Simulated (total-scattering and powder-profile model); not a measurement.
# FeBiO₃ on a powder diffractometer, simulated

FeBiO₃, trigonal, space group R3c (No. 161), a = 5.588 Å and c = 13.867 Å. The scan is simulated, not measured: kinematic lines for Cu Kα₁ and Kα₂ radiation, an instrument's peak width, crystallites of 60 nm, a background and counting noise; each point is the mean of six steps.

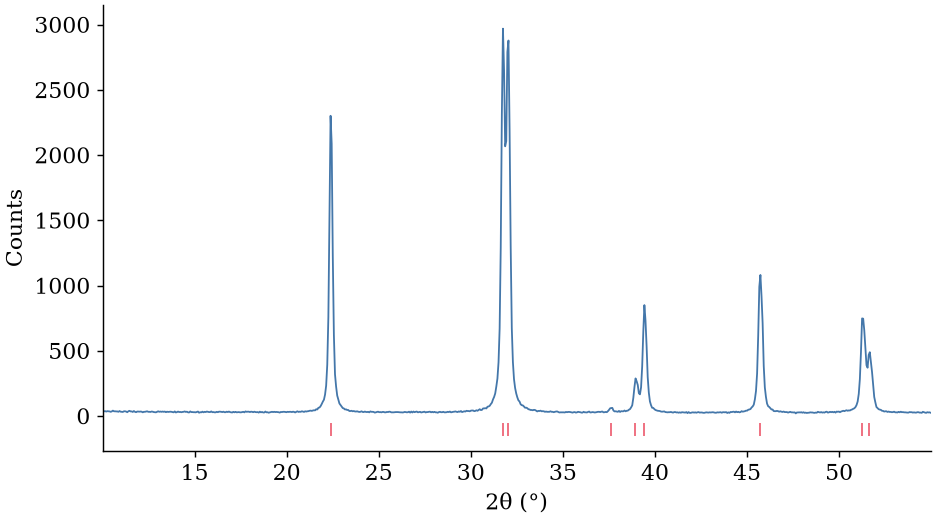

The ticks mark the lines that reach 0.4 % of the strongest; all eight that reach 3 % of the strongest form maxima of their own. The highest peak, at 31.75°, is (104) with d = 2.818 Å. Kα₂ sets a second peak of half the height beside each line, 0.14° higher for (122) at 51.6°, where a line is 0.20° wide, so that the two merge.
